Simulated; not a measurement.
**Zn_i (6-fold void) in ZnO (P6_3mc), charge 0**

How does the lattice of ZnO (P6_3mc) respond to Zn_i (6-fold void) at charge 0, and which states lie at the filling edge? The model is a cell of 72 host atoms with 1 Zn put in.

Method: plane-wave PAW DFT, r2SCAN; relaxation and single points of a defect supercell.

## Step 1: Starting point

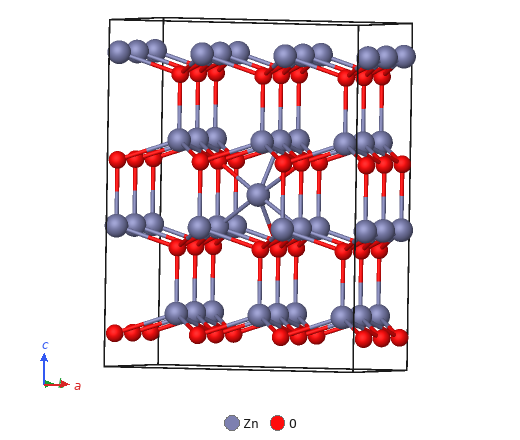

The starting structure, seen slightly off an axis (zinc blue, oxygen red). Some periodic images of atoms are drawn too.

The cell holds 73 atoms: 37 Zn and 36 O. Its edges and angles: a = 9.705 Å, b = 9.705 Å, c = 10.424 Å, α = 90.0°, β = 90.0°, γ = 120.0°. It derives from ZnO (space group P6_3mc). Nearest the centre at fractional (0.719, 0.772, 0.345): Zn73 at 0.00 Å, Zn70 at 1.89 Å, O68 at 1.89 Å, O67 at 1.90 Å, O43 at 1.90 Å, Zn65 at 1.90 Å, Zn41 at 1.90 Å, Zn62 at 2.92 Å.

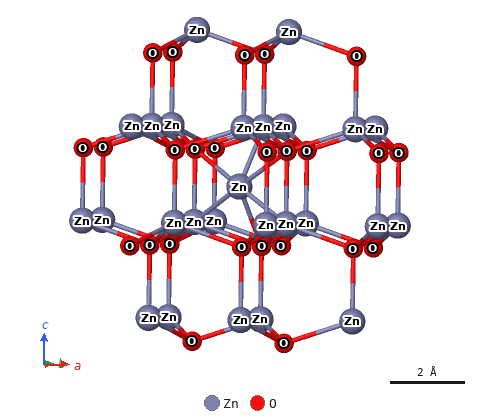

The atoms within 5 Å of the centre.

As a file:

```xyz
73
Lattice="9.7047 0.0000 0.0000 -4.8523 8.4045 0.0000 0.0000 0.0000 10.4244" Properties=species:S:1:pos:R:3 pbc="T T T"
Zn    1.6174    0.9338    2.6083
Zn    0.0000    1.8677    0.0022
O     1.6174    0.9338    4.5862
O     0.0000    1.8677    1.9801
Zn    1.6174    0.9338    7.8205
Zn    0.0000    1.8677    5.2144
O     1.6174    0.9338    9.7984
O     0.0000    1.8677    7.1923
Zn    0.0000    3.7353    2.6083
Zn   -1.6174    4.6692    0.0022
O     0.0000    3.7353    4.5862
O    -1.6174    4.6692    1.9801
Zn    0.0000    3.7353    7.8205
Zn   -1.6174    4.6692    5.2144
O     0.0000    3.7353    9.7984
O    -1.6174    4.6692    7.1923
Zn   -1.6174    6.5368    2.6083
Zn   -3.2349    7.4707    0.0022
O    -1.6174    6.5368    4.5862
O    -3.2349    7.4707    1.9801
Zn   -1.6174    6.5368    7.8205
Zn   -3.2349    7.4707    5.2144
O    -1.6174    6.5368    9.7984
O    -3.2349    7.4707    7.1923
Zn    4.8523    0.9338    2.6083
Zn    3.2349    1.8677    0.0022
O     4.8523    0.9338    4.5862
O     3.2349    1.8677    1.9801
Zn    4.8523    0.9338    7.8205
Zn    3.2349    1.8677    5.2144
O     4.8523    0.9338    9.7984
O     3.2349    1.8677    7.1923
Zn    3.2349    3.7353    2.6083
Zn    1.6174    4.6692    0.0022
O     3.2349    3.7353    4.5862
O     1.6174    4.6692    1.9801
Zn    3.2349    3.7353    7.8205
Zn    1.6174    4.6692    5.2144
O     3.2349    3.7353    9.7984
O     1.6174    4.6692    7.1923
Zn    1.6174    6.5368    2.6083
Zn    0.0000    7.4707    0.0022
O     1.6174    6.5368    4.5862
O     0.0000    7.4707    1.9801
Zn    1.6174    6.5368    7.8205
Zn    0.0000    7.4707    5.2144
O     1.6174    6.5368    9.7984
O     0.0000    7.4707    7.1923
Zn    8.0872    0.9338    2.6083
Zn    6.4698    1.8677    0.0022
O     8.0872    0.9338    4.5862
O     6.4698    1.8677    1.9801
Zn    8.0872    0.9338    7.8205
Zn    6.4698    1.8677    5.2144
O     8.0872    0.9338    9.7984
O     6.4698    1.8677    7.1923
Zn    6.4698    3.7353    2.6083
Zn    4.8523    4.6692    0.0022
O     6.4698    3.7353    4.5862
O     4.8523    4.6692    1.9801
Zn    6.4698    3.7353    7.8205
Zn    4.8523    4.6692    5.2144
O     6.4698    3.7353    9.7984
O     4.8523    4.6692    7.1923
Zn    4.8523    6.5368    2.6083
Zn    3.2349    7.4707    0.0022
O     4.8523    6.5368    4.5862
O     3.2349    7.4707    1.9801
Zn    4.8523    6.5368    7.8205
Zn    3.2349    7.4707    5.2144
O     4.8523    6.5368    9.7984
O     3.2349    7.4707    7.1923
Zn    3.2349    6.4841    3.5972
```

Screening for the image-charge correction: ε∞ = (5.30, 5.30, 5.34), ε0 = (10.07, 10.07, 10.93), from a response run on this crystal (DFPT, PBEsol) at that run's own cell.

The cell's shortest repeat is 9.7 Å.

The run is spin-polarised, with the moment locked to 2 μB.

## Step 2: Geometry, r2SCAN

Each atom starts 0.05 Å or so off its site in a random direction: a symmetric start keeps its symmetry, and would miss off-centre moves and Jahn–Teller distortions. Forces are taken at one point at (¼, ¼, ¼). The moment is locked at 2 μB to get this spin state; other moments, where tried, are runs of their own.

Input file q0_M2.relax/input.yaml:

```yaml
crystal:
  lattice:
    - [3.23489549, 0.0, 0.0]
    - [-1.61744775, 2.80150168, 0.0]
    - [0.0, 0.0, 5.2122085]
  atoms:
    - { symbol: Zn, position: [0.66666667, 0.33333333, 0.50041752] }
    - { symbol: Zn, position: [0.33333333, 0.66666667, 0.00041752] }
    - { symbol: O, position: [0.66666667, 0.33333333, 0.87989248] }
    - { symbol: O, position: [0.33333333, 0.66666667, 0.37989248] }
  supercell: [3, 3, 2]
  defects:
    - { interstitial: { symbol: Zn, position: [0.719085, 0.771503, 0.345078] } }
basis:
  ecutwfc: 500
  xc_grid: 2
hamiltonian:
  xc: r2scan
  pseudopotentials: { kind: paw, paw: { folder: soft_1 } }
kpoints:
  mp_grid: { grid: [1, 1, 1], shift: [0.25, 0.25, 0.25] }
magnetization:
  spin_polarized: true
  initial_magnetization: 2
  spin_locking: { lock_magnetization: hard }
scf:
  occupations: { method: fixed }
  max_iter: 80
output:
  forces: true
  charged_corrections: { epsilon: [5.3, 5.3, 5.34], static_epsilon: [10.07, 10.07, 10.93] }
relax:
  f_tol: 0.02
  max_steps: 80
  random_displacement: { amplitude: 0.05, seed: 879 }
checkpoint:
  write: "../q0_M2.relax.run"
  compress: false
  write_wavefunctions: true
  write_every: 100000
```

Command:

```console
dft run input.yaml --threads 4 --pin off --max-ram 15073MiB --backend cpu --events-out ev --progress --plain --runs-dir out
```

Numbers of over 12 decimals in the logs are rounded to 6 here.

Output:

```text
[... repeated set-up lines and file paths are left out, and long positions are rounded to six places ...]
Warning: This run holds its total moment fixed (magnetization.spin_locking.lock_magnetization: hard) and mixes its density by anderson or broyden (scf.mixing.algorithm, typed or taken by auto). [...]
Engine: dft, aarch64-unknown-linux-gnu
Pseudopotentials: kind: paw
Pseudopotential: Zn, paw, valence charge 12, recommended cutoff 500 eV (meta_gga), soft_1/Zn.paw
Pseudopotential: O, paw, valence charge 6, recommended cutoff 500 eV (meta_gga), soft_1/O.paw
Functional definition: r2SCAN
  parameter k0 = 0.174
  parameter k1 = 0.065
  parameter a1 = 4.9479
  exchange = r2scan_x(k0 = k0, k1 = k1, a1 = a1)
  correlation = r2scan_c
Crystal: 73 atoms, lattice volume = 850.248 Å³
Basis set: ecut = 500 eV, 21561 PW (Γ), exchange–correlation on 144×144×160 points (8 copies of the dense FFT grid, shifted against one another)
Bands: 404, of which v1, the nominal top of the filled ones, is band 330 counted from 1 (329 counted from 0)
Symmetry: 1 space group operations
k-points: 1
Non-local potential: Zn, projectors of the file, l = 0: 2, l = 1: 2, l = 2: 3, l = 3: 1
Non-local potential: O, projectors of the file, l = 0: 2, l = 1: 2, l = 2: 1
PAW form: soft (Blöchl's): semilocal exchange-correlation on the pseudo side does not see the compensation charge
PAW frozen core: Zn, regenerated for the run's functional (the file was generated under x = pbe(κ = 0.804, μ = 0.219515), c = pbe(β = 0.066725))
PAW frozen core: O, regenerated for the run's functional (the file was generated under x = pbe(κ = 0.804, μ = 0.219515), c = pbe(β = 0.066725))
PAW one-centre angular grid: Zn, 590 points (default); XC on 160 Gauss nodes
PAW one-centre angular grid: O, 302 points (default); XC on 160 Gauss nodes
Initial density: superposition of atomic densities (chi_scale 0.1, normalization cell, long waves kept (reshape's long-wave potential 0.44 eV rms))
Starting moments: Σ|m| = 2 μB on 73 of 73 sites
Initial wavefunctions: pseudopotential atomic-orbital guess
Functional: x = r2scan, c = r2scan; τ floored in thin density (d = 2e-4 eV/Å³)
SCF iter   1: F=—  HF=-143550.115649 eV  |F-HF|=—  |Δ(HF+E_count)|=         —  Δρ=6.39e-2 (↑5.95e-2 ↓6.39e-2)  dr2=6.96e1  dr2_τ=3.97e-1  dr2_m=1.49e-1  M=2.000 μB ∫|m|=2.003 μB  β_m=1.20  ethr=3.10e-3  ⟨swp⟩=5.0  Hψ=3392  notcnv=0  defer=136
preconditioner: auto → Resta (q_TF=auto, 2.616 Å⁻¹)  ε∞=5.7  [insulator: Δε(μ)=0.546 eV  Ē_g=15.024 eV  n_scr=242 (ndim 8)  ℏωp=32.7 eV  f_vac=0.000  ε∞_Penn≈5.7]
spin=Collinear: Resta preconditioning applied to the charge; magnetization (m = ρ↑ − ρ↓) channel mixes plain (no charge-response kernel on spin).
SCF iter   2: F=—  HF=-143535.290882 eV  |F-HF|=—  |Δ(HF+E_count)|=    1.48e1  Δρ=3.27e-2 (↑3.27e-2 ↓3.23e-2)  dr2=2.25e1  dr2_τ=8.68e-2  dr2_m=3.99e-3  M=2.000 μB ∫|m|=2.070 μB  β_m=1.20  ethr=3.10e-3  ⟨swp⟩=2.0  Hψ=1484  notcnv=0  defer=138  κ⁻¹=1.0e0(r=1)
SCF iter   3: F=—  HF=-143532.726588 eV  |F-HF|=—  |Δ(HF+E_count)|=    2.56e0  Δρ=8.91e-3 (↑8.63e-3 ↓8.91e-3)  dr2=2.76e0  dr2_τ=1.41e-2  dr2_m=7.72e-3  M=2.000 μB ∫|m|=2.095 μB  β_m=1.20  ethr=3.10e-3  ⟨swp⟩=2.0  Hψ=1267  notcnv=0  defer=143  κ⁻¹=2.0e-2(r=2)
SCF iter   4: F=—  HF=-143532.247092 eV  |F-HF|=—  |Δ(HF+E_count)|=   4.79e-1  Δρ=4.63e-3 (↑4.38e-3 ↓4.63e-3)  dr2=5.39e-1  dr2_τ=6.24e-3  dr2_m=6.76e-3  M=2.000 μB ∫|m|=2.080 μB  β_m=1.20  ethr=4.18e-4  ⟨swp⟩=2.0  Hψ=1367  notcnv=0  defer=144  κ⁻¹=1.1e-2(r=3)
SCF iter   5: F=—  HF=-143532.587127 eV  |F-HF|=—  |Δ(HF+E_count)|=   3.40e-1  Δρ=3.69e-3 (↑3.69e-3 ↓3.52e-3)  dr2=1.85e-1  dr2_τ=1.54e-3  dr2_m=3.71e-4  M=2.000 μB ∫|m|=2.084 μB  β_m=1.20  ethr=8.17e-5  ⟨swp⟩=3.0  Hψ=1412  notcnv=0  defer=144  κ⁻¹=9.8e-4(r=4)
SCF iter   6: F=—  HF=-143532.689974 eV  |F-HF|=—  |Δ(HF+E_count)|=   1.03e-1  Δρ=1.69e-3 (↑1.42e-3 ↓1.69e-3)  dr2=4.30e-2  dr2_τ=3.47e-4  dr2_m=7.60e-4  M=2.000 μB ∫|m|=2.087 μB  β_m=1.20  ethr=2.81e-5  ⟨swp⟩=2.5  Hψ=1302  notcnv=0  defer=144  κ⁻¹=6.0e-4(r=5)
SCF iter   7: F=—  HF=-143532.672218 eV  |F-HF|=—  |Δ(HF+E_count)|=   1.78e-2  Δρ=4.79e-4 (↑4.71e-4 ↓4.79e-4)  dr2=4.08e-3  dr2_τ=4.28e-5  dr2_m=1.81e-5  M=2.000 μB ∫|m|=2.086 μB  β_m=1.20  ethr=6.51e-6  ⟨swp⟩=2.5  Hψ=1266  notcnv=0  defer=144  κ⁻¹=5.2e-5(r=6)
SCF iter   8: F=—  HF=-143532.675893 eV  |F-HF|=—  |Δ(HF+E_count)|=   3.68e-3  Δρ=3.35e-4 (↑3.35e-4 ↓3.34e-4)  dr2=1.18e-3  dr2_τ=1.52e-5  dr2_m=5.44e-6  M=2.000 μB ∫|m|=2.085 μB  β_m=1.20  ethr=6.18e-7  ⟨swp⟩=2.0  Hψ=1363  notcnv=0  defer=144  κ⁻¹=1.1e-5(r=7)
SCF iter   9: F=—  HF=-143532.684300 eV  |F-HF|=—  |Δ(HF+E_count)|=   8.41e-3  Δρ=3.10e-4 (↑3.10e-4 ↓2.93e-4)  dr2=1.32e-3  dr2_τ=4.18e-6  dr2_m=2.08e-6  M=2.000 μB ∫|m|=2.085 μB  β_m=1.20  ethr=1.78e-7  ⟨swp⟩=3.0  Hψ=1632  notcnv=0  defer=144  κ⁻¹=2.4e-6(r=8)
SCF iter  10: F=—  HF=-143532.684451 eV  |F-HF|=—  |Δ(HF+E_count)|=   1.51e-4  Δρ=1.57e-4 (↑1.56e-4 ↓1.57e-4)  dr2=4.59e-4  dr2_τ=1.37e-6  dr2_m=1.03e-7  M=2.000 μB ∫|m|=2.085 μB  β_m=1.20  ethr=1.78e-7  ⟨swp⟩=2.0  Hψ=972  notcnv=0  defer=144  κ⁻¹=9.2e-7(r=8)
SCF iter  11: F=—  HF=-143532.684142 eV  |F-HF|=—  |Δ(HF+E_count)|=   3.09e-4  Δρ=7.97e-5 (↑7.97e-5 ↓7.44e-5)  dr2=1.35e-4  dr2_τ=6.24e-7  dr2_m=1.57e-7  M=2.000 μB ∫|m|=2.085 μB  β_m=1.20  ethr=6.95e-8  ⟨swp⟩=2.0  Hψ=1212  notcnv=0  defer=144  κ⁻¹=2.5e-6(r=8)
SCF iter  12: F=—  HF=-143532.684041 eV  |F-HF|=—  |Δ(HF+E_count)|=   1.00e-4  Δρ=2.30e-5 (↑1.98e-5 ↓2.30e-5)  dr2=1.09e-5  dr2_τ=8.50e-8  dr2_m=1.83e-7  M=2.000 μB ∫|m|=2.085 μB  β_m=1.20  ethr=2.04e-8  ⟨swp⟩=2.0  Hψ=1187  notcnv=0  defer=144  κ⁻¹=3.0e-6(r=8)
SCF iter  13: F=-143532.684036 eV  HF=-143532.684035 eV  |F-HF|=1.06e-6  |Δ(HF+E_count)|=   5.83e-6  Δρ=7.79e-6 (↑7.07e-6 ↓7.79e-6)  dr2=9.23e-7  dr2_τ=1.61e-8  dr2_m=1.71e-8  M=2.000 μB ∫|m|=2.085 μB  ethr=1.52e-9  ⟨swp⟩=4.0  Hψ=2719  notcnv=0
SCF 1 converged in 13 iterations: F = -143532.684036 eV  dr2 = 9.23e-7
  greatest PAW one-centre occupation: 0.989 electrons in one spin orbital (limit 2), on the Zn atom at site 40 (counted from 0), in its partial waves of l = 2
relax step   1: F+E_penalty+E_count = -143532.68403627 eV  Δ(F+E_penalty+E_count) = +0.000e0 eV  max|allowed force component| = 8.846e0 eV/Å  Δτ_max = 0.0000 Å  (13 SCF iters, dr2 threshold 1.00e-5 eV, accepted)
[... the SCF cycles and remarks between the steps are left out from here to the last step ...]
relax step   2: F+E_penalty+E_count = -143536.90818169 eV  Δ(F+E_penalty+E_count) = -4.224e0 eV  max|allowed force component| = 3.383e0 eV/Å  Δτ_max = 0.1727 Å  (8 SCF iters, dr2 threshold 1.00e-4 eV, accepted)
[...]
relax step   5: F+E_penalty+E_count = -143539.08052141 eV  Δ(F+E_penalty+E_count) = -1.335e-1 eV  max|allowed force component| = 1.866e-1 eV/Å  Δτ_max = 0.2000 Å  (8 SCF iters, dr2 threshold 4.11e-5 eV, accepted)
relax step   6: F+E_penalty+E_count = -143539.14394201 eV  Δ(F+E_penalty+E_count) = -6.342e-2 eV  max|allowed force component| = 8.969e-2 eV/Å  Δτ_max = 0.2000 Å  (10 SCF iters, dr2 threshold 3.92e-6 eV, accepted)
relax step   7: F+E_penalty+E_count = -143539.14674903 eV  Δ(F+E_penalty+E_count) = -2.807e-3 eV  max|allowed force component| = 7.423e-2 eV/Å  Δτ_max = 0.0444 Å  (9 SCF iters, dr2 threshold 9.05e-7 eV, accepted)
relax step   8: F+E_penalty+E_count = -143539.14924332 eV  Δ(F+E_penalty+E_count) = -2.494e-3 eV  max|allowed force component| = 5.256e-2 eV/Å  Δτ_max = 0.0180 Å  (8 SCF iters, dr2 threshold 1.27e-6 eV, accepted)
relax step   9: F+E_penalty+E_count = -143539.14961451 eV  Δ(F+E_penalty+E_count) = -3.712e-4 eV  max|allowed force component| = 4.309e-2 eV/Å  Δτ_max = 0.0146 Å  (7 SCF iters, dr2 threshold 1.39e-6 eV, accepted)
relax step  10: F+E_penalty+E_count = -143539.15051549 eV  Δ(F+E_penalty+E_count) = -9.010e-4 eV  max|allowed force component| = 7.453e-3 eV/Å  Δτ_max = 0.0059 Å  (6 SCF iters, dr2 threshold 9.31e-7 eV, accepted)
iter 1 solved again at ethr=8.51e-11 eV; its pass at ethr=3.10e-3 eV (dr2=5.62e-7 eV) is discarded
SCF iter   1: F=—  HF=-143539.150516 eV  |F-HF|=—  |Δ(HF+E_count)|=         —  Δρ=3.34e-6 (↑3.10e-6 ↓3.34e-6)  dr2=5.62e-7  dr2_τ=2.79e-9  dr2_m=3.78e-9  M=2.000 μB ∫|m|=2.098 μB  β_m=1.20  ethr=8.51e-11  ⟨swp⟩=1.0  Hψ=2054  notcnv=0  defer=139
SCF iter   2: F=—  HF=-143539.150516 eV  |F-HF|=—  |Δ(HF+E_count)|=   2.25e-8  Δρ=2.44e-6 (↑2.44e-6 ↓2.41e-6)  dr2=3.76e-7  dr2_τ=1.54e-9  dr2_m=1.55e-10  M=2.000 μB ∫|m|=2.098 μB  β_m=1.20  ethr=8.51e-11  ⟨swp⟩=1.0  Hψ=669  notcnv=0  defer=139  κ⁻¹=1.0e0(r=1)
SCF iter   3: F=—  HF=-143539.150516 eV  |F-HF|=—  |Δ(HF+E_count)|=   1.62e-8  Δρ=1.03e-6 (↑9.54e-7 ↓1.03e-6)  dr2=5.84e-8  dr2_τ=3.58e-10  dr2_m=1.77e-9  M=2.000 μB ∫|m|=2.098 μB  β_m=1.20  ethr=1.52e-11  ⟨swp⟩=2.0  Hψ=2147  notcnv=0  κ⁻¹=5.2e-2(r=2)
SCF iter   4: F=-143539.150516 eV  HF=-143539.150516 eV  |F-HF|=1.14e-9  |Δ(HF+E_count)|=   5.30e-9  Δρ=5.16e-7 (↑5.05e-7 ↓5.16e-7)  dr2=8.59e-9  dr2_τ=6.60e-11  dr2_m=1.94e-10  M=2.000 μB ∫|m|=2.098 μB  ethr=8.85e-12  ⟨swp⟩=3.0  Hψ=2064  notcnv=0
SCF 11 converged in 4 iterations: F = -143539.150516 eV  dr2 = 8.59e-9
relax step  11: F+E_penalty+E_count = -143539.15051568 eV  Δ(F+E_penalty+E_count) = -1.890e-7 eV  max|allowed force component| = 7.650e-3 eV/Å  Δτ_max = 0.0000 Å  (4 SCF iters, accepted)
NSCF: frozen V_eff on 1 k-points
the band table was solved once a step of the walk had ended and its energy, with any forces and stress, was formed, with the checks that follow a solve (3117 applications of the Hamiltonian). They found nothing against the state; [...]
iter 1 solved again at ethr=1.30e-12 eV; its pass at ethr=3.10e-3 eV (dr2=8.61e-9 eV) is discarded
SCF iter   1: F=—  HF=-143539.150516 eV  |F-HF|=—  |Δ(HF+E_count)|=         —  Δρ=5.15e-7 (↑5.05e-7 ↓5.15e-7)  dr2=8.59e-9  dr2_τ=6.60e-11  dr2_m=1.94e-10  M=2.000 μB ∫|m|=2.098 μB  β_m=1.20  ethr=1.30e-12  ⟨swp⟩=2.0  Hψ=2897  notcnv=0
SCF iter   2: F=-143539.150516 eV  HF=-143539.150516 eV  |F-HF|=8.15e-10  |Δ(HF+E_count)|=   2.04e-9  Δρ=3.43e-7 (↑3.43e-7 ↓3.40e-7)  dr2=4.77e-9  dr2_τ=2.27e-11  dr2_m=8.43e-12  M=2.000 μB ∫|m|=2.098 μB  ethr=1.30e-12  ⟨swp⟩=2.0  Hψ=1476  notcnv=0
SCF 12 converged in 2 iterations: F = -143539.150516 eV  dr2 = 4.77e-9
NSCF: frozen V_eff on 1 k-points
the band table was solved once a step of the walk had ended and its energy, with any forces and stress, was formed, with the checks that follow a solve (2273 applications of the Hamiltonian). They found nothing against the state; [...]
SCF converged after 2 iterations
Stability not checked: this state was not tested for a lower state beside it, because the mixer in use, unlike msr1, does not test its closes by its own steps (another_mixer; see scf.mixing.algorithm and scf.lower_state_search)
Magnetization: 2.0000 μB (331.0000 up, 329.0000 down)
Absolute magnetization: 2.1379 μB (∫|ρ↑−ρ↓|, with the PAW one-centre terms)
Spin contamination: 0.0026 ħ² per cell (⟨S²⟩ above its minimum at these occupations)
Per-site moments (μB) at R_I (Å): [(0.00291208, 0.807199), (0.0028325, 0.810060), (0.021842, 0.807870), [... 70 left out ...]
Free energy (F): -143539.150516 eV
Harris-Foulkes:  -143539.150516 eV  (|F-HF|=8.15e-10)
Internal energy: -143539.150516 eV  (E = F + TS)
E sigma→0 (E₀):  -143539.150516 eV
Fermi energy:    9.809616 (↑ 10.066826, ↓ 6.989546) eV
--- Per-component energies (eV) ---
  E_band       = 1019.785716
  E_kinetic    = 11506.996477
  E_local      = -81540.730012  (includes V_loc(G=0)·N_el)
  E_nonlocal   = 32634.451105
  E_hartree    = 30767.479623
  E_xc         = -5122.453288
  E_vxc        = -5547.774893  (∫ρ·V_xc dr)
  E_paw        = -76917.425597  (= ΣΔE_a)
  E_vpaw       = -17894.050998  (= ΣTr[D̂ρ^β])
  E_aug_tail   = 0.011754  (compensation charges beyond the density's cutoff)
  E_vtau       = 325.923776  (kinetic-family band-sum trace: ∫τ·v_τ [+ j·A + Jᵃ·Aᵃ] dr)
  E_ewald      = -54859.573872
  E_core_change = -7.906705  (= ΣΔE_core)
  E_smearing   = -0.000000  (= −TS)
  E_closure    = 0.000000  (closes the sum)
  Σ components = -143539.150516   (vs F -143539.150516, Δ=0.00e0)
--- Forces (eV/Å), atoms counted from 1 ---
  atom   1  Zn     0.00240656     0.00345474     0.00254919
  atom   2  Zn     0.00200352     0.00305052     0.00039863
  [... 35 atoms left out ...]
  atom  38  Zn    -0.00182598    -0.00212301    -0.00422285
  [... 2 atoms left out ...]
  atom  41  Zn    -0.00274940     0.00087005     0.00013276
  [... 1 atom left out ...]
  atom  43  O      0.00203435     0.00043274    -0.00163603
  [... 16 atoms left out ...]
  atom  60  O      0.00027282    -0.00153964     0.00223751
  [... 1 atom left out ...]
  atom  62  Zn     0.00274853    -0.00272976    -0.00279550
  [... 2 atoms left out ...]
  atom  65  Zn    -0.00041092    -0.00063877    -0.00076755
  [... 1 atom left out ...]
  atom  67  O     -0.00159363     0.00390936    -0.00116848
  atom  68  O      0.00134588    -0.00197030    -0.00541555
  [... 1 atom left out ...]
  atom  70  Zn     0.00064185     0.00268106    -0.00766616
  [... 2 atoms left out ...]
  atom  73  Zn    -0.00005958    -0.00395350     0.00266631
  max |Σ_I F_I| component: 3.45e-3 eV/Å
--- Band table (eV) ---
  k-point 0 ↑: bands = ["-12.0070", "-11.8684", "-11.8238", "-11.7760", [... 396 left out ...] "17.9090", "17.9758", "18.0447", "18.0728"]
  k-point 0 ↓: bands = ["-11.9294", "-11.8089", "-11.7791", "-11.7198", [... 396 left out ...] "17.9704", "18.0321", "18.0932", "18.1326"]
--- Relaxed structure (11 steps of the walk, 11 accepted, 0 SCFs on fresh bases) ---
  F+E_penalty+E_count = -143539.15051568 eV   max|allowed force component| = 7.650e-3 eV/Å
  atoms:
    - { symbol: Zn, position: [0.222141, 0.113422, 0.248876] }
    - { symbol: Zn, position: [0.112552, 0.223771, -5.275521952447209e-6] }
    [... 35 atoms left out ...]
    - { symbol: Zn, position: [0.424523, 0.546256, 0.516236] }
    [... 2 atoms left out ...]
    - { symbol: Zn, position: [0.551818, 0.785814, 0.230740] }
    [... 1 atom left out ...]
    - { symbol: O, position: [0.558199, 0.776577, 0.445569] }
    [... 16 atoms left out ...]
    - { symbol: O, position: [0.781149, 0.555202, 0.184952] }
    [... 1 atom left out ...]
    - { symbol: Zn, position: [0.789039, 0.547518, 0.516918] }
    [... 2 atoms left out ...]
    - { symbol: Zn, position: [0.900344, 0.785648, 0.231362] }
    [... 1 atom left out ...]
    - { symbol: O, position: [0.884363, 0.775298, 0.444929] }
    - { symbol: O, position: [0.780454, 0.895607, 0.183881] }
    [... 1 atom left out ...]
    - { symbol: Zn, position: [0.789237, 0.909833, 0.515383] }
    [... 2 atoms left out ...]
    - { symbol: Zn, position: [0.665782, 0.666231, 0.366404] }
```

The job ended after 12 min (4 threads of Arm Neoverse V2, shared host; peak memory 5.1 GiB).

(Continued in part 2 of 2.)

[Logs are printed without paths, hosts, clocks, repeated set-up lines and the standing remarks that a program may print on its own settings, such as how far it seeks lower states.]

[Hosts, paths, dates, database ids (printed as entryN), source tags and the programs' standing remarks are cut or masked in the printed files.]

[A defect's name tells the site on which it was built; relaxed atoms can leave that site.]

[For some hosts the program warned that the k-mesh of the response run may be too coarse for force constants and the static dielectric constant; such warnings are not shown here.]
